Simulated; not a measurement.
# C (110): a search for reconstruction

This session takes C and sets out to test whether the (110) surface reconstructs in a wider cell.

Computed with an electronic-structure code (DFT PBEsol, scalar-relativistic, plane waves, PAW, unless a step's input says otherwise).

3 further runs of the same task are left out: 1 that didn't finish, 2 set aside as unsound or not needed.

## Step 1: The system as given

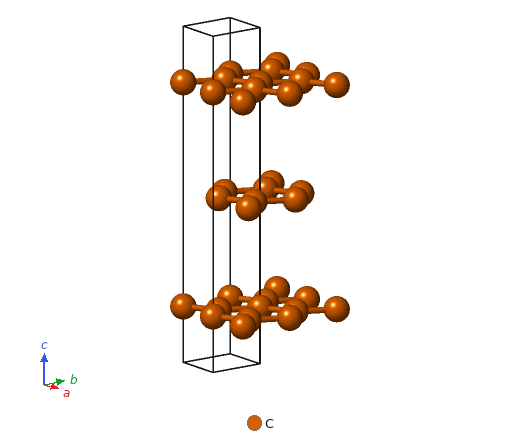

Start, viewed slightly off an axis; carbon orange. 2×2×1 cells are drawn. The cell drawn here is the conventional one.

Structure file:

```xyz
2
Lattice="1.2295 0.7098 3.5981 -1.2295 0.7098 3.5981 0.0000 -1.4197 3.5981" Properties=species:S:1:pos:R:3 pbc="T T T"
C     0.0000    0.0000    1.7988
C     0.0000    0.0000    8.9955
```

This cell was relaxed beforehand with the same method: volume 9.42 Å³/atom, gap on the mesh 0.44 eV.

## Step 2: The wider surface cell

Miller indices refer to the conventional cell of the relaxed bulk, R-3m (No. 166): a = 2.459 Å, b = 2.459 Å, c = 10.794 Å, α = 90.00°, β = 90.00°, γ = 120.00°.

A (110) slab, 7.4 Å thick as cut, with 15 Å of vacuum, in a 2×1 surface cell; its outer planes are C (top) and C (bottom).

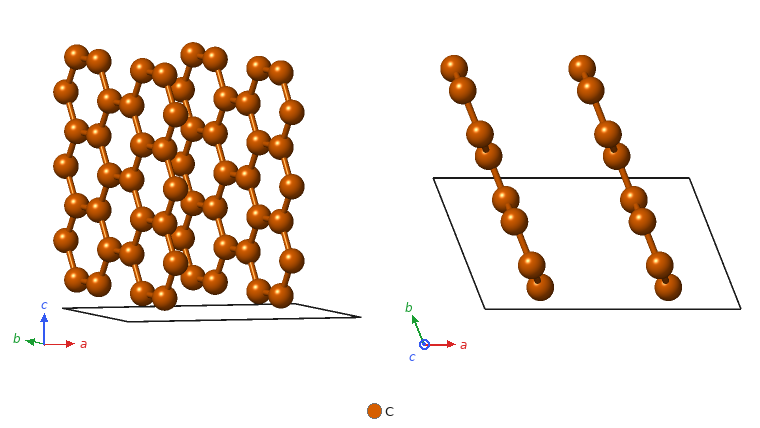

The slab as cut, seen from the side (left, normal up) and from above (right); carbon orange. 1×2 surface cells are drawn, with atoms on the cell's edges repeated; the outline under the slab is one cell, and the vacuum is left out.

## Step 3: Relaxing from the bulk's places

input.yaml

```yaml
crystal:
  lattice:
    - [7.7360835978, 0.0, 0.0]
    - [-1.5631267545, 3.9617361875, 0.0]
    - [0.0, 0.0, 22.3767307536]
  atoms:
    - { symbol: C, position: [0.2500405969, 0.333360398, 0.3351696046] }
    - { symbol: C, position: [0.7500405969, 0.333360398, 0.3351696046] }
    - { symbol: C, position: [0.2499594031, 0.666639602, 0.3351696046] }
    - { symbol: C, position: [0.7499594031, 0.666639602, 0.3351696046] }
    - { symbol: C, position: [0.2500405969, 0.833360398, 0.3901130698] }
    - { symbol: C, position: [0.7500405969, 0.833360398, 0.3901130698] }
    - { symbol: C, position: [0.2499594031, 0.166639602, 0.3901130698] }
    - { symbol: C, position: [0.7499594031, 0.166639602, 0.3901130698] }
    - { symbol: C, position: [0.2500405969, 0.333360398, 0.4450565349] }
    - { symbol: C, position: [0.7500405969, 0.333360398, 0.4450565349] }
    - { symbol: C, position: [0.2499594031, 0.666639602, 0.4450565349] }
    - { symbol: C, position: [0.7499594031, 0.666639602, 0.4450565349] }
    - { symbol: C, position: [0.2500405969, 0.833360398, 0.5] }
    - { symbol: C, position: [0.7500405969, 0.833360398, 0.5] }
    - { symbol: C, position: [0.2499594031, 0.166639602, 0.5] }
    - { symbol: C, position: [0.7499594031, 0.166639602, 0.5] }
    - { symbol: C, position: [0.2500405969, 0.333360398, 0.5549434651] }
    - { symbol: C, position: [0.7500405969, 0.333360398, 0.5549434651] }
    - { symbol: C, position: [0.2499594031, 0.666639602, 0.5549434651] }
    - { symbol: C, position: [0.7499594031, 0.666639602, 0.5549434651] }
    - { symbol: C, position: [0.2500405969, 0.833360398, 0.6098869302] }
    - { symbol: C, position: [0.7500405969, 0.833360398, 0.6098869302] }
    - { symbol: C, position: [0.2499594031, 0.166639602, 0.6098869302] }
    - { symbol: C, position: [0.7499594031, 0.166639602, 0.6098869302] }
    - { symbol: C, position: [0.2500405969, 0.333360398, 0.6648303954] }
    - { symbol: C, position: [0.7500405969, 0.333360398, 0.6648303954] }
    - { symbol: C, position: [0.2499594031, 0.666639602, 0.6648303954] }
    - { symbol: C, position: [0.7499594031, 0.666639602, 0.6648303954] }
basis:
  ecutwfc: 420
kpoints:
  mp_grid: { grid: [5, 9, 1] }
hamiltonian:
  xc: pbesol
scf:
  occupations: { method: gaussian, width: 0.05 }
output:
  forces: true
  eigenvalues: true
  write_density: true
  write_potential: true
  elf: true
  volumetric_format: npy
relax:
  adjacent_minimum: "off"
  f_tol: 0.02
  max_steps: 90
  constraints: [{ sites: [0, 1, 2, 3, 4, 5, 6, 7, 8, 9, 10, 11] }]
efield:
  axis: 3
  dipole_correction: true
  ramp_width: 0.04
```

Command:

```bash
$ dft run input.yaml --threads 4 --pin off --max-ram 10240MiB --backend cpu --events-out ev --progress --plain --runs-dir out
```

Log:

```text
Warning: RAYON_NUM_THREADS=4 ignored (pool sized by the plan → 4); use --threads N
Engine: dft, aarch64-unknown-linux-gnu
Pseudopotentials: kind: paw
Pseudopotential: C, paw, valence charge 4, recommended cutoff 420 eV (normal), C.paw
Functional definition: PBEsol
  exchange = pbesol_x
  correlation = pbesol_c
Crystal: 28 atoms, lattice volume = 685.809 Å³
Basis set: ecut = 420 eV, 13363 PW (Γ), exchange–correlation on 108×60×300 points (8 copies of the dense FFT grid, shifted against one another)
Bands: 84, of which v1, the nominal top of the filled ones, is band 56 counted from 1 (55 counted from 0)
Symmetry: 4 space group operations
k-points: 23 of 45
Non-local potential: C, projectors of the file, l = 0: 2, l = 1: 2, l = 2: 1
PAW form: soft (Blöchl's): semilocal exchange-correlation on the pseudo side does not see the compensation charge
PAW frozen core: C, regenerated for the run's functional, and the local potential with it (the file was generated under x = pbe(κ = 0.804, μ = 0.2195149727645171), c = pbe(β = 0.06672455060314922))
PAW one-centre angular grid: C, 110 points (default); XC on 64 Gauss nodes
Initial density: superposition of atomic densities (neutral atoms: chi_scale 0, normalization atom), corrected by the library's trained network
Initial wavefunctions: pseudopotential atomic-orbital guess
Functional: x = pbesol(κ = 0.804, μ = 0.12345679012345678), c = pbesol(β = 0.046)
SCF iter   1: F=—  HF=-6885.250184 eV  |F-HF|=—  |Δ(HF+E_count)|=         —  Δρ=8.05e-3  dr2=2.92e-1  ethr=1.77e-3  p=0.000 e·Å  D=8.82e-15 V/Å  ΔV_dip=-0.00 eV  dr2_dipole=7.87e-10  V_vac-E_F(+/−)=6.33/6.33 eV  ⟨swp⟩=9.2  Hψ=10938  notcnv=0  defer=319
efield: sawtooth ramp at fractional position 0.9800 (placed from the atoms, in the widest stretch of the axis that holds none; the zero of the levels goes with the place), width 0.0400; the density the first Hamiltonian is built on has a dipole p = 0.000 e·Å; the dipole correction subtracts the counter field D = 8.82e-15 V/Å, which shifts the + side's vacuum level by -0.00 eV against the − side's; the planar-averaged density in the ramp window peaks in size at 1.3e-4 e/Å³
preconditioner: auto → LDOS  [metal: Δε(μ)=0.011 eV  Ē_g=13.404 eV  σ=0.050 eV  W_gap=0.12  n_scr=100 (ndim 8)  ℏωp=15.0 eV  f_vac=0.533  D(μ)=7.03/eV (n_scr^D=22)  β→1.0]
SCF iter   2: F=—  HF=-6885.209883 eV  |F-HF|=—  |Δ(HF+E_count)|=   4.03e-2  Δρ=2.66e-3  dr2=5.46e-2  ethr=2.61e-4  p=-0.000 e·Å  D=-9.56e-6 V/Å  ΔV_dip=0.00 eV  dr2_dipole=7.08e-8  V_vac-E_F(+/−)=6.34/6.34 eV  ⟨swp⟩=2.9  Hψ=3361  notcnv=0  defer=487
SCF iter   3: F=—  HF=-6885.202625 eV  |F-HF|=—  |Δ(HF+E_count)|=   7.26e-3  Δρ=8.61e-4  dr2=9.02e-3  ethr=4.88e-5  p=-0.000 e·Å  D=-2.56e-6 V/Å  ΔV_dip=0.00 eV  dr2_dipole=1.29e-9  V_vac-E_F(+/−)=6.35/6.35 eV  ⟨swp⟩=2.0  Hψ=2706  notcnv=0  defer=487
SCF iter   4: F=—  HF=-6885.199686 eV  |F-HF|=—  |Δ(HF+E_count)|=   2.94e-3  Δρ=1.93e-4  dr2=4.64e-4  ethr=8.06e-6  p=-0.000 e·Å  D=-9.22e-7 V/Å  ΔV_dip=0.00 eV  dr2_dipole=5.13e-10  V_vac-E_F(+/−)=6.37/6.37 eV  ⟨swp⟩=2.0  Hψ=2477  notcnv=0  defer=487
SCF iter   5: F=—  HF=-6885.199752 eV  |F-HF|=—  |Δ(HF+E_count)|=   6.62e-5  Δρ=8.92e-5  dr2=9.99e-5  ethr=4.15e-7  p=-0.000 e·Å  D=-1.98e-7 V/Å  ΔV_dip=0.00 eV  dr2_dipole=1.28e-12  V_vac-E_F(+/−)=6.39/6.39 eV  ⟨swp⟩=2.0  Hψ=2521  notcnv=0  defer=487
iter 6 did not close the SCF: its close was put off until two iterations running show no level that it waits for move by more than its bar (scf_convergence_deferred on its scf_iter line)
SCF iter   6: F=-6885.199745 eV  HF=-6885.199744 eV  |F-HF|=1.07e-6  |Δ(HF+E_count)|=   8.58e-6  Δρ=2.72e-5  dr2=7.07e-6  ethr=8.93e-9  p=0.000 e·Å  D=5.08e-8 V/Å  ΔV_dip=-0.00 eV  dr2_dipole=1.95e-12  V_vac-E_F(+/−)=6.39/6.39 eV  ⟨swp⟩=32.0  Hψ=24443  notcnv=0
iter 7 did not close the SCF: its close was put off until two iterations running show no level that it waits for move by more than its bar (scf_convergence_deferred on its scf_iter line)
SCF iter   7: F=-6885.199747 eV  HF=-6885.199747 eV  |F-HF|=3.82e-7  |Δ(HF+E_count)|=   3.28e-6  Δρ=7.81e-6  dr2=6.91e-7  ethr=6.31e-9  p=0.000 e·Å  D=3.02e-8 V/Å  ΔV_dip=-0.00 eV  dr2_dipole=1.03e-12  V_vac-E_F(+/−)=6.39/6.39 eV  ⟨swp⟩=15.3  Hψ=15908  notcnv=0
iter 8 did not close the SCF: its close was put off until two iterations running show no level that it waits for move by more than its bar (scf_convergence_deferred on its scf_iter line)
SCF iter   8: F=-6885.199748 eV  HF=-6885.199747 eV  |F-HF|=1.33e-7  |Δ(HF+E_count)|=   5.55e-7  Δρ=2.28e-6  dr2=4.21e-8  ethr=6.17e-10  p=0.000 e·Å  D=1.21e-8 V/Å  ΔV_dip=-0.00 eV  dr2_dipole=2.78e-13  V_vac-E_F(+/−)=6.40/6.40 eV  ⟨swp⟩=14.8  Hψ=14417  notcnv=0
iter 9 did not close the SCF: its close was put off until two iterations running show no level that it waits for move by more than its bar (scf_convergence_deferred on its scf_iter line)
SCF iter   9: F=-6885.199748 eV  HF=-6885.199748 eV  |F-HF|=1.33e-8  |Δ(HF+E_count)|=   1.37e-7  Δρ=7.51e-7  dr2=4.46e-9  ethr=3.76e-11  p=0.000 e·Å  D=6.23e-9 V/Å  ΔV_dip=-0.00 eV  dr2_dipole=2.21e-14  V_vac-E_F(+/−)=6.40/6.40 eV  ⟨swp⟩=12.2  Hψ=12352  notcnv=0
SCF iter  10: F=-6885.199748 eV  HF=-6885.199748 eV  |F-HF|=5.84e-10  |Δ(HF+E_count)|=   1.43e-8  Δρ=2.25e-7  dr2=5.09e-10  ethr=3.98e-12  p=0.000 e·Å  D=2.49e-9 V/Å  ΔV_dip=-0.00 eV  dr2_dipole=2.69e-16  V_vac-E_F(+/−)=6.40/6.40 eV  ⟨swp⟩=10.5  Hψ=11626  notcnv=0
SCF 1 converged in 10 iterations: F = -6885.199748 eV  dr2 = 5.09e-10
relax step   1: F+E_penalty+E_count = -6885.19974763 eV  Δ(F+E_penalty+E_count) = +0.000e0 eV  max|allowed force component| = 6.582e0 eV/Å  Δτ_max = 0.0000 Å  (10 SCF iters, dr2 threshold 1.00e-5 eV, accepted)
[... from here on, the SCF cycles and remarks between the steps are left out ...]
relax step   2: F+E_penalty+E_count = -6886.76732681 eV  Δ(F+E_penalty+E_count) = -1.568e0 eV  max|allowed force component| = 3.830e0 eV/Å  Δτ_max = 0.0755 Å  (6 SCF iters, dr2 threshold 1.00e-4 eV, accepted)
relax step   3: F+E_penalty+E_count = -6886.60208976 eV  Δ(F+E_penalty+E_count) = +1.652e-1 eV  max|allowed force component| = 7.400e0 eV/Å  Δτ_max = 0.1117 Å  (6 SCF iters, dr2 threshold 1.00e-4 eV, rejected (line search))
relax step   4: F+E_penalty+E_count = -6887.20002944 eV  Δ(F+E_penalty+E_count) = -4.327e-1 eV  max|allowed force component| = 6.906e-1 eV/Å  Δτ_max = 0.0553 Å  (9 SCF iters, accepted)
relax step   5: F+E_penalty+E_count = -6887.20774528 eV  Δ(F+E_penalty+E_count) = -7.716e-3 eV  max|allowed force component| = 1.370e-1 eV/Å  Δτ_max = 0.0095 Å  (4 SCF iters, dr2 threshold 2.98e-5 eV, accepted)
relax step   6: F+E_penalty+E_count = -6887.20808710 eV  Δ(F+E_penalty+E_count) = -3.418e-4 eV  max|allowed force component| = 3.401e-3 eV/Å  Δτ_max = 0.0012 Å  (4 SCF iters, dr2 threshold 1.17e-6 eV, accepted)
relax step   7: F+E_penalty+E_count = -6887.20808713 eV  Δ(F+E_penalty+E_count) = -2.419e-8 eV  max|allowed force component| = 3.485e-3 eV/Å  Δτ_max = 0.0000 Å  (2 SCF iters, accepted)
WARN: The output density's exchange-correlation potential varies sharply where the density is thin. Do not read a vacuum level from v_tot or v_xc, or from such a field of the output density. On a cell that repeats whose density bears no net charge and no dipole along the vacuum's axis use v_es (v_loc + v_h of the components); under efield.dipole_correction with no amplitude use v_es + v_field, which holds any external_charges[].barrier, or the levels of the report's work_function block, which leave it out; under a non-zero efield.amplitude the vacuum is tilted and has no level; on a cell that repeats and bears such a dipole with no correction it is tilted too, and efield.dipole_correction with no amplitude gives each side of its ramp a level where efield: is served; in a cell that repeats whose density bears a net charge (total_charge, or a fill off its count) it is curved and has none; of a slab under crystal.periodic whose density bears no net charge use v_es, which has a level on each side, short of where the two are joined; of another it falls or rises all the way out and has none; of a slab beside external_charges read slab_vacuum_level instead, which it has where they leave it neutral. The grid or the basis barely resolves most such structure, and the values can differ between equally converged runs; as a rule a tighter scf.convergence.dr2_threshold does not remove it. Where the density itself ripples (under the LDA too) a higher basis.ecutwfc lessens it. The files hold the spikes' plane waves up to the density's cutoff. Files: v_tot_of_output_density and the like, and their columns of v_z.tsv (output.write_potential); v_xc_of_output_density and the like, and their columns of v_comp_z.tsv (output.write_potential_components). Measured: with its Gaussian average of σ = 0.25 Å subtracted twice, the exchange-correlation potential is over 0.1 eV at 114 of the grid points where the equally averaged density (valence and model cores) is under 1e-3 e/Å³, and 0.201 eV at the most among them, at an averaged density of 3.8e-8 e/Å³. The input density's (outcome.potential() and, of a run that writes arrays, v_tot and v_xc) is over 0.1 eV, so measured, at 76 points of its own thin density, 0.221 eV at the most. See output.write_potential in the manual, Limitations
SCF converged after 2 iterations
Free energy (F): -6887.208087 eV
Harris-Foulkes:  -6887.208087 eV  (|F-HF|=5.73e-9)
Internal energy: -6887.199971 eV  (E = F + TS)
E sigma→0 (E₀):  -6887.204029 eV
Entropy (-TS):   -0.008116 eV (-0.290 meV/atom)
Fermi energy:    -1.567994 eV
Dipole field:    D = 0.033062 V/Å  (p = 0.125307 e·Å, saw-weighted, corrected)
Work function:   Φ+ = 5.6294 eV   Φ− = 6.3692 eV
Levels:          The Fermi level and band energies are counted from a zero that moves with the ramp; work functions are not
--- Per-component energies (eV) ---
  E_band       = -1084.368544
  E_kinetic    = 2507.185612
  E_local      = -57426.055529  (includes V_loc(G=0)·N_el)
  E_nonlocal   = 769.042265
  E_hartree    = 27444.589465
  E_xc         = -1314.598031
  E_vxc        = -1632.148151  (∫ρ·V_xc dr)
  E_paw        = -2671.148143  (= ΣΔE_a)
  E_vpaw       = -191.618109  (= ΣTr[D̂ρ^β])
  E_aug_tail   = 0.000228  (compensation charges beyond the density's cutoff)
  E_efield     = 0.002071  (sawtooth field / dipole correction)
  E_vefield    = 0.056799  (∫n·V_field dr)
  E_ewald      = 23803.191275
  E_core_change = 0.590814  (= ΣΔE_core)
  E_smearing   = -0.008116  (= −TS)
  E_closure    = 0.000000  (closes the sum)
  Σ components = -6887.208087   (vs F -6887.208087, Δ=0.00e0)
--- Forces (eV/Å), atoms counted from 1 ---
  atom   1  C     -2.70097813     6.83357895     1.28606903
  atom   2  C     -2.70097813     6.83357895     1.28606903
  atom   3  C      2.70097813    -6.83357895     1.28606903
  atom   4  C      2.70097813    -6.83357895     1.28606903
  atom   5  C     -0.15812417     0.40282633    -1.15968691
  atom   6  C     -0.15812417     0.40282633    -1.15968691
  atom   7  C      0.15812417    -0.40282633    -1.15968691
  atom   8  C      0.15812417    -0.40282633    -1.15968691
  atom   9  C     -0.22052629     0.55058358    -0.12671150
  atom  10  C     -0.22052629     0.55058358    -0.12671150
  atom  11  C      0.22052629    -0.55058358    -0.12671150
  atom  12  C      0.22052629    -0.55058358    -0.12671150
  atom  13  C     -0.00051155     0.00099927     0.00022082
  atom  14  C     -0.00051155     0.00099927     0.00022082
  atom  15  C      0.00051155    -0.00099927     0.00022082
  atom  16  C      0.00051155    -0.00099927     0.00022082
  atom  17  C     -0.00092829     0.00238183     0.00105285
  atom  18  C     -0.00092829     0.00238183     0.00105285
  atom  19  C      0.00092829    -0.00238183     0.00105285
  atom  20  C      0.00092829    -0.00238183     0.00105285
  atom  21  C      0.00150518    -0.00348540    -0.00073029
  atom  22  C      0.00150518    -0.00348540    -0.00073029
  atom  23  C     -0.00150518     0.00348540    -0.00073029
  atom  24  C     -0.00150518     0.00348540    -0.00073029
  atom  25  C      0.00115608     0.00027073    -0.00020970
  atom  26  C      0.00115608     0.00027073    -0.00020970
  atom  27  C     -0.00115608    -0.00027073    -0.00020970
  atom  28  C     -0.00115608    -0.00027073    -0.00020970
  max |Σ_I F_I| component: 1.72e-5 eV/Å
--- Band table (eV; the first three rows and the last of 23) ---
  k-point 0: bands = ["-20.3958", "-20.2278", "-19.4056", "-19.2477", "-17.8153", "-17.6704", "-15.7592", "-15.6395", "-15.0551", "-14.9952", "-14.3499", "-14.3363", "-14.1724", "-14.1176", "-13.8471", "-13.8362", "-13.3026", "-13.2927", "-12.6828", "-12.6341", "-10.8331", "-10.8224", "-10.5931", "-10.5512", "-10.4885", "-10.4759", "-9.0326", "-8.8198", "-8.7855", "-8.5789", "-8.5767", "-8.1036", "-8.0692", "-7.9387", "-7.6906", "-6.8507", "-6.8365", "-6.6632", "-6.2687", "-5.5427", "-5.5192", "-5.2958", "-5.2527", "-5.0850", "-4.1102", "-3.4980", "-3.2717", "-3.2042", "-3.1008", "-2.9118", "-2.7321", "-2.6950", "-2.0145", "-1.9379", "-1.5558", "-1.3112", "-0.2715", "-0.2097", "-0.1914", "-0.1742", "-0.1455", "0.2691", "0.4065", "0.5378", "0.6381", "0.7035", "2.2725", "2.6941", "3.0071", "3.7338", "4.1831", "4.5155", "4.9865", "5.0563", "5.4409", "5.9534", "5.9672", "6.3220", "6.5451", "6.7353", "7.1775", "7.4728", "7.4763", "7.4831"]
[... 3 lines left out ...]
--- Relaxed structure (7 steps of the walk, 6 accepted, 0 SCFs on fresh bases) ---
  F+E_penalty+E_count = -6887.20808713 eV   max|allowed force component| = 3.485e-3 eV/Å
  atoms:
    - { symbol: C, position: [0.2500405969, 0.33336039799999995, 0.3351696046] }
    - { symbol: C, position: [0.7500405969000001, 0.33336039799999995, 0.3351696046] }
    - { symbol: C, position: [0.2499594031, 0.6666396019999999, 0.3351696046] }
    - { symbol: C, position: [0.7499594031000001, 0.6666396019999999, 0.3351696046] }
    - { symbol: C, position: [0.2500405969, 0.8333603979999998, 0.3901130698] }
    - { symbol: C, position: [0.7500405969, 0.8333603979999998, 0.3901130698] }
    - { symbol: C, position: [0.2499594031, 0.16663960199999997, 0.3901130698] }
    - { symbol: C, position: [0.7499594031, 0.16663960199999997, 0.3901130698] }
    - { symbol: C, position: [0.2500405969, 0.33336039799999995, 0.4450565349] }
    - { symbol: C, position: [0.7500405969000001, 0.33336039799999995, 0.4450565349] }
    - { symbol: C, position: [0.2499594031, 0.6666396019999999, 0.4450565349] }
    - { symbol: C, position: [0.7499594031000001, 0.6666396019999999, 0.4450565349] }
    - { symbol: C, position: [0.250098699874768, 0.8342870385647204, 0.5000242649480647] }
    - { symbol: C, position: [0.750098699874768, 0.8342870385647204, 0.5000242649480647] }
    - { symbol: C, position: [0.249901300125232, 0.16571296143527936, 0.5000242649480647] }
    - { symbol: C, position: [0.7499013001252322, 0.16571296143527936, 0.5000242649480647] }
    - { symbol: C, position: [0.24996870605355248, 0.3337947745250237, 0.5549484642478105] }
    - { symbol: C, position: [0.7499687060535526, 0.3337947745250237, 0.5549484642478105] }
    - { symbol: C, position: [0.2500312939464475, 0.6662052254749761, 0.5549484642478105] }
    - { symbol: C, position: [0.7500312939464474, 0.6662052254749761, 0.5549484642478105] }
    - { symbol: C, position: [0.25004928984284547, 0.8367737092615583, 0.6100102135549852] }
    - { symbol: C, position: [0.7500492898428456, 0.8367737092615583, 0.6100102135549852] }
    - { symbol: C, position: [0.24995071015715456, 0.1632262907384415, 0.6100102135549852] }
    - { symbol: C, position: [0.7499507101571545, 0.1632262907384415, 0.6100102135549852] }
    - { symbol: C, position: [0.2501439298688409, 0.3549203303267144, 0.6602295568133032] }
    - { symbol: C, position: [0.7501439298688408, 0.3549203303267144, 0.6602295568133032] }
    - { symbol: C, position: [0.24985607013115912, 0.6450796696732853, 0.6602295568133032] }
    - { symbol: C, position: [0.7498560701311593, 0.6450796696732853, 0.6602295568133032] }
```

Wall time 5.6 min (4 threads of Arm Neoverse V1, shared host); peak memory 2 GiB.

Relaxation path:

```
step  energy from step 1 (eV/cell)  largest force component (eV/Å)
   1                        0.0000                          6.5820
   2                       -1.5676                          3.8301
   3                       -1.4023                          7.4000
   4                       -2.0003                          0.6906
   5                       -2.0080                          0.1370
   6                       -2.0083                          0.0034
   7                       -2.0083                          0.0035
```

Step 1 is the start. Step 3 was tried and not accepted.

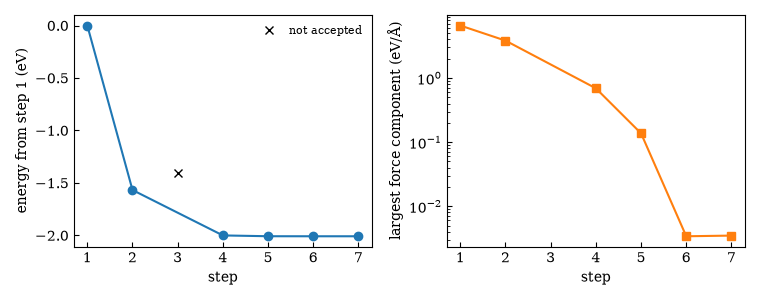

Energy and largest force along the relaxation.

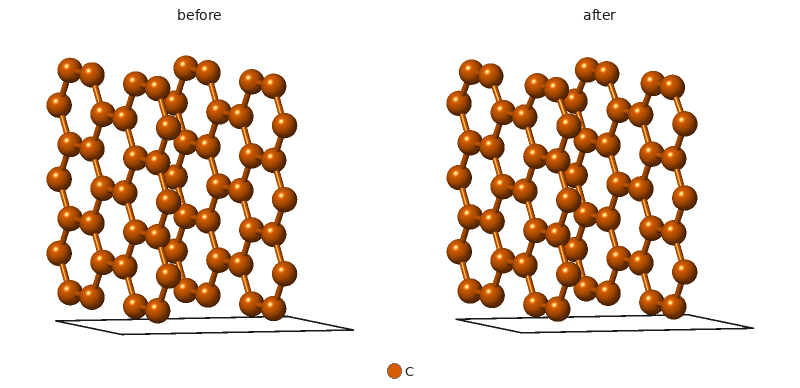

Before and after, at one scale.

A dipole layer in the vacuum cancels the field that periodic copies would set up if the slab's two faces differ.

Atoms 1, 2, 3, 4, 5, 6, 7, 8, 9, 10, 11, 12 (counted from 1; the input counts from 0) are held at their places.

Read from this run: work function 5.63 eV (top face), 6.37 eV (bottom face); dipole along +c 0.125 e·Å per cell.

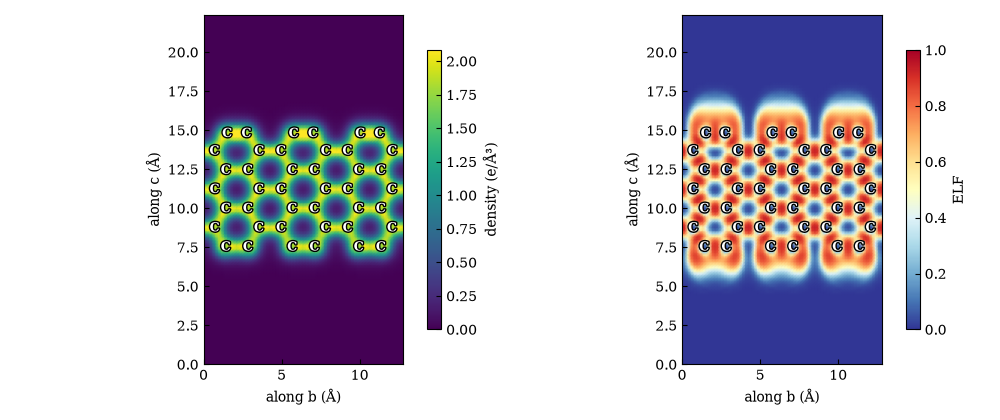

Density (left) and ELF (right) in a lattice plane of the grid's cell (edges 4.26 and 22.38 Å, at 0.250 of the third edge), which holds C. Only atoms in the plane are labelled; the density scale stops at 2.08 e/Å³. Both are smooth fields of the valence electrons: close to the nuclei they are not physical.

Outside the cores ELF peaks at 0.93 on the C–C line, 0.7 Å from C; 0.87 beside C, off the lines to its neighbours, 0.8 Å from C.

[end of part 1 of 3]
